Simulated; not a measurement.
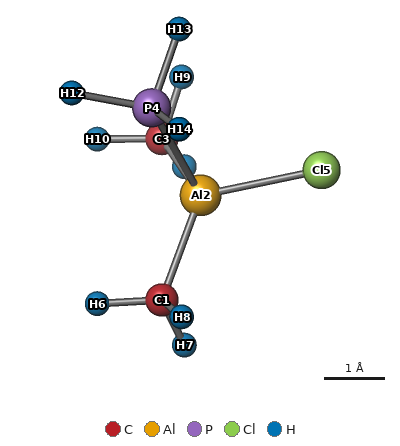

**Figure 1.** The input geometry (ball-and-stick view, seen at an oblique angle; atoms are numbered from 1 in the order of the input). Sticks mark near contacts. Bond lengths as drawn: Al–C 1.96 Å, Al–Cl 2.16 Å, Al–P 2.55 Å, C–H 1.09 to 1.10 Å and H–P 1.41 Å.

**Molecular dynamics of C2H9AlClP (part 1 of 2)**

- system: C2H9AlClP, SMILES [CH3][Al-]([CH3])([PH3+])[Cl]
- method: RKS BLYP/6-31G*

The geometry comes from this level: PBE0-D4/def2-TZVP. Figures and captions count atoms from 1; the log counts them from 0 in places.

Input file
```yaml
crystal:
  periodic: [false, false, false]
  atoms:
    - {symbol: C, position_ang: [-1.761865, 1.021123, 0.207611]}
    - {symbol: Al, position_ang: [0.101371, 0.644001, -0.255635]}
    - {symbol: C, position_ang: [1.578050, 0.813501, 1.016861]}
    - {symbol: P, position_ang: [0.052501, -1.871926, -0.696556]}
    - {symbol: Cl, position_ang: [0.623757, 0.997906, -2.320531]}
    - {symbol: H, position_ang: [-2.054567, 0.558057, 1.155439]}
    - {symbol: H, position_ang: [-1.910513, 2.100453, 0.321225]}
    - {symbol: H, position_ang: [-2.460097, 0.684763, -0.563900]}
    - {symbol: H, position_ang: [2.506562, 0.376215, 0.639306]}
    - {symbol: H, position_ang: [1.349962, 0.346115, 1.980195]}
    - {symbol: H, position_ang: [1.783566, 1.870767, 1.216603]}
    - {symbol: H, position_ang: [-0.241098, -2.872291, 0.255924]}
    - {symbol: H, position_ang: [1.246594, -2.413126, -1.211557]}
    - {symbol: H, position_ang: [-0.827124, -2.284962, -1.716186]}
basis:
  gaussian: {orbitals: "6-31G*"}
hamiltonian: {xc: {name: BLYP}}
md: {timestep: 0.5 fs, n_steps: 20, ensemble: nvt_nose_hoover, temperature: 300, initial_velocities: maxwell_boltzmann, seed: 682}
```

Command:
```bash
dft run in.yaml --threads 4 --pin off --events-out ev --progress --plain --max-ram 11315MiB
```

What the program printed
```
Functional definition: BLYP
  name "BLYP"
  cite "Becke, Phys. Rev. A 38, 3098 (1988) doi:10.1103/PhysRevA.38.3098"
  cite "Lee, Yang & Parr, Phys. Rev. B 37, 785 (1988) doi:10.1103/PhysRevB.37.785"
  parameter beta = 0.0042
  parameter a = 0.04918
  parameter b = 0.132
  parameter c = 0.2533
  parameter d = 0.349
  exchange = b88_x(beta = beta)
  correlation = lyp_c(a = a, b = b, c = c, d = d)
1383 factors; their error is unknown
mean field evaluation 1: about -30612.9602 eV, gradient 7.9e1 eV
mean field evaluation 2: about -30573.8662 eV, gradient 1.2e2 eV
mean field evaluation 4: about -30627.8270 eV, gradient 8.3e0 eV
mean field evaluation 8: about -30628.0280 eV, gradient 1.6e-1 eV
mean field evaluation 16: about -30627.9714 eV, gradient 3.0e-4 eV
mean field -30627.97140585 eV, -1125.5571887804 hartree, gradient 2.8e-5 eV, S^2 0.000000; 0 other end points of the search recorded, 0 dependent functions left out
the calculation of the forces begins
reference -30627.97181834 eV, -1125.5572039390 hartree; 33, 33 occupied and 72, 72 virtual orbitals, 1383 factors
md step     0: t =     0.00 fs  T =   300.0 K  F+E_penalty+E_count = -30627.97140585 eV  E_kin = 0.465336 eV  conserved = -30627.50606986 eV  (28 SCF iters)
these checks for a lower state are left out or cut short: starts, cluster_reference, orbital_swaps, neighbouring_geometries, increment
1383 factors; their error is unknown
mean field -30627.97821367 eV, -1125.5574389631 hartree, gradient 1.9e-5 eV, S^2 0.000000; 0 other end points of the search recorded, 0 dependent functions left out
[... from here on the field's lines of each further geometry are left out, up to the last ...]
md step     1: t =     0.50 fs  T =   304.4 K  F+E_penalty+E_count = -30627.97821367 eV  E_kin = 0.472119 eV  conserved = -30627.50609509 eV  (28 SCF iters)
md step     2: t =     1.00 fs  T =   299.0 K  F+E_penalty+E_count = -30627.96965704 eV  E_kin = 0.463783 eV  conserved = -30627.50587335 eV  (29 SCF iters)
md step     3: t =     1.50 fs  T =   285.9 K  F+E_penalty+E_count = -30627.94892151 eV  E_kin = 0.443413 eV  conserved = -30627.50550831 eV  (29 SCF iters)
md step     4: t =     2.00 fs  T =   268.5 K  F+E_penalty+E_count = -30627.92154578 eV  E_kin = 0.416428 eV  conserved = -30627.50511810 eV  (30 SCF iters)
md step     5: t =     2.50 fs  T =   250.7 K  F+E_penalty+E_count = -30627.89359975 eV  E_kin = 0.388809 eV  conserved = -30627.50479384 eV  (30 SCF iters)
md step     6: t =     3.00 fs  T =   235.7 K  F+E_penalty+E_count = -30627.87020252 eV  E_kin = 0.365621 eV  conserved = -30627.50459114 eV  (30 SCF iters)
md step     7: t =     3.50 fs  T =   225.7 K  F+E_penalty+E_count = -30627.85459817 eV  E_kin = 0.350086 eV  conserved = -30627.50453128 eV  (30 SCF iters)
md step     8: t =     4.00 fs  T =   221.3 K  F+E_penalty+E_count = -30627.84777388 eV  E_kin = 0.343195 eV  conserved = -30627.50461120 eV  (29 SCF iters)
md step     9: t =     4.50 fs  T =   221.6 K  F+E_penalty+E_count = -30627.84848486 eV  E_kin = 0.343723 eV  conserved = -30627.50481140 eV  (29 SCF iters)
md step    10: t =     5.00 fs  T =   224.7 K  F+E_penalty+E_count = -30627.85358277 eV  E_kin = 0.348560 eV  conserved = -30627.50509504 eV  (30 SCF iters)
md step    11: t =     5.50 fs  T =   227.8 K  F+E_penalty+E_count = -30627.85864339 eV  E_kin = 0.353339 eV  conserved = -30627.50540324 eV  (30 SCF iters)
md step    12: t =     6.00 fs  T =   227.8 K  F+E_penalty+E_count = -30627.85894399 eV  E_kin = 0.353421 eV  conserved = -30627.50565374 eV  (30 SCF iters)
md step    13: t =     6.50 fs  T =   222.5 K  F+E_penalty+E_count = -30627.85078374 eV  E_kin = 0.345197 eV  conserved = -30627.50575305 eV  (30 SCF iters)
md step    14: t =     7.00 fs  T =   211.1 K  F+E_penalty+E_count = -30627.83293189 eV  E_kin = 0.327509 eV  conserved = -30627.50562687 eV  (29 SCF iters)
md step    15: t =     7.50 fs  T =   195.1 K  F+E_penalty+E_count = -30627.80770180 eV  E_kin = 0.302678 eV  conserved = -30627.50526859 eV  (29 SCF iters)
md step    16: t =     8.00 fs  T =   178.2 K  F+E_penalty+E_count = -30627.78094472 eV  E_kin = 0.276457 eV  conserved = -30627.50477571 eV  (29 SCF iters)
md step    17: t =     8.50 fs  T =   165.3 K  F+E_penalty+E_count = -30627.76046201 eV  E_kin = 0.256456 eV  conserved = -30627.50433770 eV  (29 SCF iters)
md step    18: t =     9.00 fs  T =   160.7 K  F+E_penalty+E_count = -30627.75308049 eV  E_kin = 0.249306 eV  conserved = -30627.50415425 eV  (29 SCF iters)
md step    19: t =     9.50 fs  T =   166.2 K  F+E_penalty+E_count = -30627.76162954 eV  E_kin = 0.257739 eV  conserved = -30627.50432416 eV  (29 SCF iters)
the calculation of the forces begins
reference -30627.78388794 eV, -1125.5502976241 hartree; 33, 33 occupied and 72, 72 virtual orbitals, 1383 factors
1383 factors; their error is unknown
mean field evaluation 192: about -30627.7834 eV, gradient 2.1e-1 eV
mean field -30627.78347442 eV, -1125.5502824275 hartree, gradient 2.0e-5 eV, S^2 0.000000; 1 other end points of the search recorded, 0 dependent functions left out
the calculation of the forces begins
reference -30627.78388794 eV, -1125.5502976241 hartree; 33, 33 occupied and 72, 72 virtual orbitals, 1383 factors
md step    20: t =    10.00 fs  T =   180.0 K  F+E_penalty+E_count = -30627.78347442 eV  E_kin = 0.279192 eV  conserved = -30627.50477974 eV  (29 SCF iters)
```

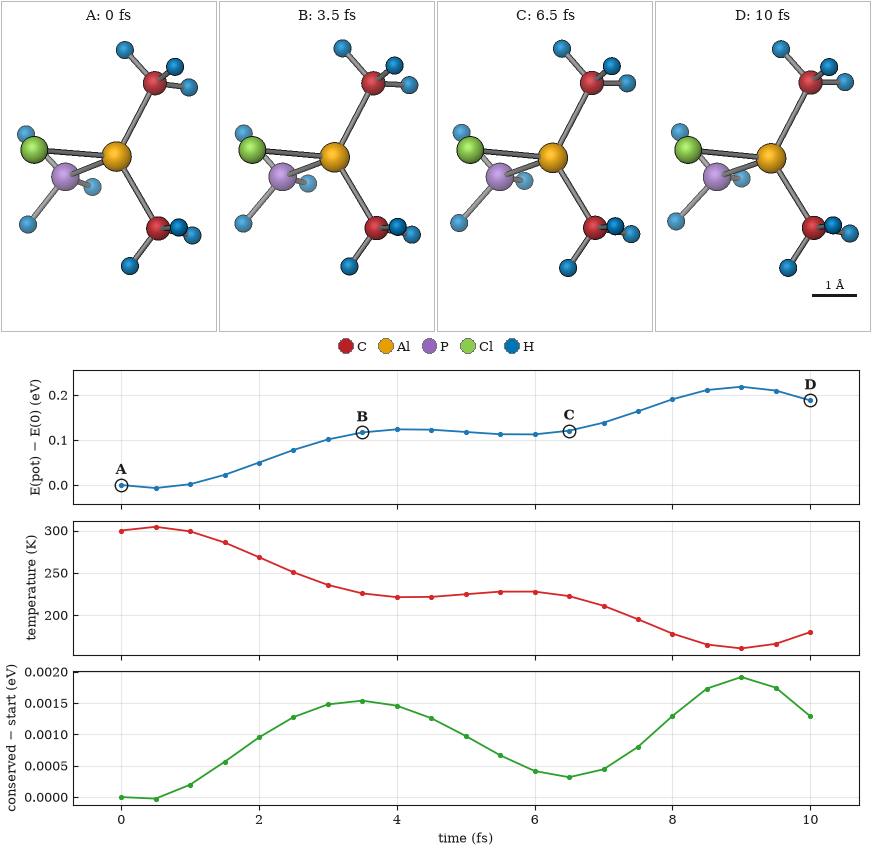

**Figure 2.** Frames of the molecular dynamics (ball-and-stick, seen at a tilt) above the curves, on which the letters mark them. The trajectory kept here has 21 frames over 10 fs. The temperature starts at 300 K, ranges from 161 to 304 K and averages 196 K over the second half. The potential energy ends 0.188 eV above its first value. The conserved quantity stays within 0.0019 eV. After an unweighted best fit of the last frame on the first, the root-mean-square displacement is 0.13 Å, and H14 has moved furthest (0.33 Å).

```
Total energy: -30627.78388794 eV, -1125.5502976241 hartree
Atom 0 at    -1.756281     1.094258     0.234038 Å, force    -0.591806    -0.582683    -0.084527 eV/Å
Atom 1 at     0.061205     0.659611    -0.252609 Å, force     0.798324     0.023938     0.626743 eV/Å
Atom 2 at     1.590138     0.830285     1.058755 Å, force    -0.741294    -0.617600    -0.885791 eV/Å
Atom 3 at     0.062280    -1.883388    -0.743419 Å, force     0.147362    -1.472134    -0.118703 eV/Å
Atom 4 at     0.624773     0.967427    -2.311758 Å, force     0.148370     0.256279    -0.565764 eV/Å
Atom 5 at    -2.028443     0.678273     1.215078 Å, force    -0.061668    -0.105606     0.161215 eV/Å
Atom 6 at    -1.859780     2.166457     0.324114 Å, force    -0.070043     0.863036     0.064947 eV/Å
Atom 7 at    -2.525303     0.770965    -0.491967 Å, force     0.065941    -0.022625     0.026548 eV/Å
Atom 8 at     2.517081     0.432739     0.674607 Å, force     0.690982    -0.400834    -0.431324 eV/Å
Atom 9 at     1.463926     0.406709     2.040789 Å, force    -0.380765    -0.473149     0.793334 eV/Å
Atom 10 at     1.786010     1.866773     1.218614 Å, force     0.125575     1.432396     0.136786 eV/Å
Atom 11 at    -0.020086    -2.935225     0.216910 Å, force    -0.296871     0.150517     0.434323 eV/Å
Atom 12 at     1.295414    -2.446792    -1.182474 Å, force     0.199471     0.437873    -0.216757 eV/Å
Atom 13 at    -0.707199    -2.639056    -1.702224 Å, force    -0.033578     0.510591     0.058968 eV/Å
Dipole moment:    -0.146334    -0.751340     0.338501 e Å
```

Trajectory as extended XYZ (Å, eV, eV/Å), 21 frames, from step=0 to step=20
```
14
Properties=species:S:1:pos:R:3:forces:R:3 step=0 time_fs=0.0 energy=-30627.97141 temperature=300.0
C    -1.7619    1.0211    0.2076    0.0607  -0.0148  -0.0328
Al    0.1014    0.6440   -0.2556   -0.0581   0.0509   0.2532
C     1.5780    0.8135    1.0169   -0.0404  -0.0087  -0.0574
P     0.0525   -1.8719   -0.6966   -0.0164   0.1857   0.1140
Cl    0.6238    0.9979   -2.3205    0.1526   0.1774  -0.5843
H    -2.0546    0.5581    1.1554   -0.1254  -0.1347   0.2992
H    -1.9105    2.1005    0.3212   -0.0703   0.3339   0.0405
H    -2.4601    0.6848   -0.5639   -0.2580  -0.0881  -0.2156
H     2.5066    0.3762    0.6393    0.3156  -0.1236  -0.0766
H     1.3500    0.3461    1.9802   -0.0415  -0.1399   0.3195
H     1.7836    1.8708    1.2166    0.0825   0.3245   0.0776
H    -0.2411   -2.8723    0.2559   -0.0641  -0.2675   0.1960
H     1.2466   -2.4131   -1.2116    0.2337  -0.1601  -0.1175
H    -0.8271   -2.2850   -1.7162   -0.1709  -0.1350  -0.2158
14
Properties=species:S:1:pos:R:3:forces:R:3 step=1 time_fs=0.5 energy=-30627.97821 temperature=304.4
C    -1.7608    1.0236    0.2084    0.1005   0.3320   0.0997
Al    0.0991    0.6447   -0.2558   -0.0047   0.0647   0.2798
C     1.5775    0.8137    1.0181    0.2008   0.1979   0.1527
P     0.0529   -1.8716   -0.6990    0.0412  -0.0009   0.1873
Cl    0.6237    0.9963   -2.3197    0.1538   0.1807  -0.5890
H    -2.0521    0.5647    1.1577   -0.1320  -0.1451   0.3227
H    -1.9096    2.1123    0.3221   -0.0197   0.0528   0.0120
H    -2.4593    0.6911   -0.5570   -0.3694  -0.1451  -0.3379
H     2.5145    0.3756    0.6384    0.0920  -0.0145   0.0113
H     1.3560    0.3457    1.9923    0.0021  -0.0240   0.0747
H     1.7875    1.8851    1.2203   -0.0086  -0.1184  -0.0119
H    -0.2270   -2.8826    0.2538   -0.0705  -0.1671   0.1589
H     1.2487   -2.4208   -1.2080    0.2128  -0.0967  -0.1182
H    -0.8196   -2.3066   -1.7144   -0.1981  -0.1162  -0.2420
14
Properties=species:S:1:pos:R:3:forces:R:3 step=2 time_fs=1.0 energy=-30627.96966 temperature=299.0
C    -1.7597    1.0262    0.2092    0.1116   0.6399   0.2284
Al    0.0968    0.6454   -0.2560    0.0495   0.0790   0.3048
C     1.5770    0.8140    1.0194    0.4332   0.3656   0.3528
P     0.0532   -1.8714   -0.7015    0.0936  -0.2099   0.2448
Cl    0.6237    0.9946   -2.3189    0.1547   0.1837  -0.5925
H    -2.0499    0.5711    1.1608   -0.1309  -0.1424   0.3193
H    -1.9088    2.1242    0.3231    0.0275  -0.2156  -0.0149
H    -2.4595    0.6972   -0.5510   -0.4563  -0.1890  -0.4307
H     2.5226    0.3750    0.6375   -0.1270   0.0907   0.0967
H     1.3620    0.3453    2.0045    0.0411   0.0881  -0.1668
H     1.7914    1.8991    1.2239   -0.0918  -0.5149  -0.0921
H    -0.2130   -2.8932    0.2521   -0.0761  -0.0577   0.1140
H     1.2512   -2.4287   -1.2047    0.1800  -0.0280  -0.1142
H    -0.8125   -2.3285   -1.7131   -0.2093  -0.0896  -0.2495
14
Properties=species:S:1:pos:R:3:forces:R:3 step=3 time_fs=1.5 energy=-30627.94892 temperature=285.9
C    -1.7587    1.0289    0.2101    0.0864   0.8872   0.3408
Al    0.0945    0.6461   -0.2562    0.1047   0.0930   0.3284
C     1.5766    0.8143    1.0207    0.6413   0.4904   0.5293
P     0.0536   -1.8711   -0.7039    0.1392  -0.4354   0.2837
Cl    0.6236    0.9930   -2.3182    0.1553   0.1866  -0.5949
H    -2.0481    0.5771    1.1647   -0.1224  -0.1275   0.2889
H    -1.9079    2.1357    0.3240    0.0688  -0.4524  -0.0383
H    -2.4607    0.7028   -0.5460   -0.5079  -0.2156  -0.4834
H     2.5304    0.3745    0.6369   -0.3258   0.1842   0.1725
H     1.3681    0.3451    2.0164    0.0718   0.1881  -0.3878
H     1.7951    1.9118    1.2273   -0.1630  -0.8444  -0.1596
H    -0.1992   -2.9040    0.2507   -0.0820   0.0557   0.0655
H     1.2542   -2.4366   -1.2017    0.1383   0.0441  -0.1069
H    -0.8060   -2.3506   -1.7125   -0.2046  -0.0541  -0.2382
14
Properties=species:S:1:pos:R:3:forces:R:3 step=4 time_fs=2.0 energy=-30627.92155 temperature=268.5
C    -1.7576    1.0318    0.2110    0.0204   1.0610   0.4264
Al    0.0923    0.6468   -0.2563    0.1608   0.1059   0.3511
C     1.5764    0.8147    1.0222    0.8141   0.5745   0.6728
P     0.0539   -1.8709   -0.7063    0.1770  -0.6704   0.3027
Cl    0.6236    0.9914   -2.3175    0.1557   0.1895  -0.5965
H    -2.0465    0.5828    1.1692   -0.1074  -0.1026   0.2344
H    -1.9068    2.1460    0.3248    0.1023  -0.6445  -0.0571
H    -2.4631    0.7078   -0.5421   -0.5172  -0.2226  -0.4894
H     2.5374    0.3745    0.6367   -0.4930   0.2605   0.2338
H     1.3744    0.3453    2.0273    0.0915   0.2698  -0.5756
H     1.7984    1.9226    1.2303   -0.2204  -1.0972  -0.2128
H    -0.1856   -2.9147    0.2494   -0.0893   0.1680   0.0175
H     1.2576   -2.4445   -1.1989    0.0910   0.1177  -0.0976
H    -0.7999   -2.3729   -1.7124   -0.1854  -0.0095  -0.2097
14
Properties=species:S:1:pos:R:3:forces:R:3 step=5 time_fs=2.5 energy=-30627.89360 temperature=250.7
C    -1.7564    1.0349    0.2120   -0.0859   1.1565   0.4789
Al    0.0900    0.6475   -0.2564    0.2176   0.1170   0.3731
C     1.5763    0.8153    1.0237    0.9444   0.6225   0.7776
P     0.0543   -1.8707   -0.7087    0.2066  -0.9078   0.3026
Cl    0.6236    0.9898   -2.3168    0.1558   0.1923  -0.5974
H    -2.0453    0.5882    1.1743   -0.0873  -0.0705   0.1605
H    -1.9055    2.1548    0.3255    0.1271  -0.7843  -0.0707
H    -2.4668    0.7124   -0.5394   -0.4820  -0.2100  -0.4481
H     2.5433    0.3752    0.6370   -0.6211   0.3161   0.2770
H     1.3809    0.3462    2.0369    0.0991   0.3293  -0.7214
H     1.8011    1.9307    1.2328   -0.2634  -1.2703  -0.2515
H    -0.1722   -2.9250    0.2482   -0.0984   0.2750  -0.0266
H     1.2611   -2.4521   -1.1964    0.0415   0.1908  -0.0875
H    -0.7942   -2.3952   -1.7128   -0.1542   0.0434  -0.1667
14
Properties=species:S:1:pos:R:3:forces:R:3 step=6 time_fs=3.0 energy=-30627.87020 temperature=235.7
C    -1.7553    1.0382    0.2131   -0.2265   1.1754   0.4964
Al    0.0878    0.6483   -0.2564    0.2750   0.1257   0.3947
C     1.5763    0.8159    1.0255    1.0277   0.6389   0.8405
P     0.0547   -1.8706   -0.7111    0.2281  -1.1404   0.2856
Cl    0.6236    0.9882   -2.3162    0.1559   0.1954  -0.5977
H    -2.0442    0.5935    1.1797   -0.0639  -0.0345   0.0740
H    -1.9039    2.1617    0.3260    0.1428  -0.8674  -0.0787
H    -2.4716    0.7164   -0.5378   -0.4058  -0.1801  -0.3645
H     2.5476    0.3766    0.6380   -0.7052   0.3489   0.3002
H     1.3877    0.3479    2.0447    0.0945   0.3644  -0.8197
H     1.8033    1.9358    1.2348   -0.2918  -1.3638  -0.2759
H    -0.1590   -2.9346    0.2469   -0.1096   0.3727  -0.0641
H     1.2648   -2.4592   -1.1940   -0.0069   0.2613  -0.0781
H    -0.7890   -2.4173   -1.7136   -0.1143   0.1035  -0.1129
```

Timing: the run behind this (14 atoms in its input) took 27 s of wall time on 4 threads of Arm Neoverse V2. The host was shared, and the program was a development build.
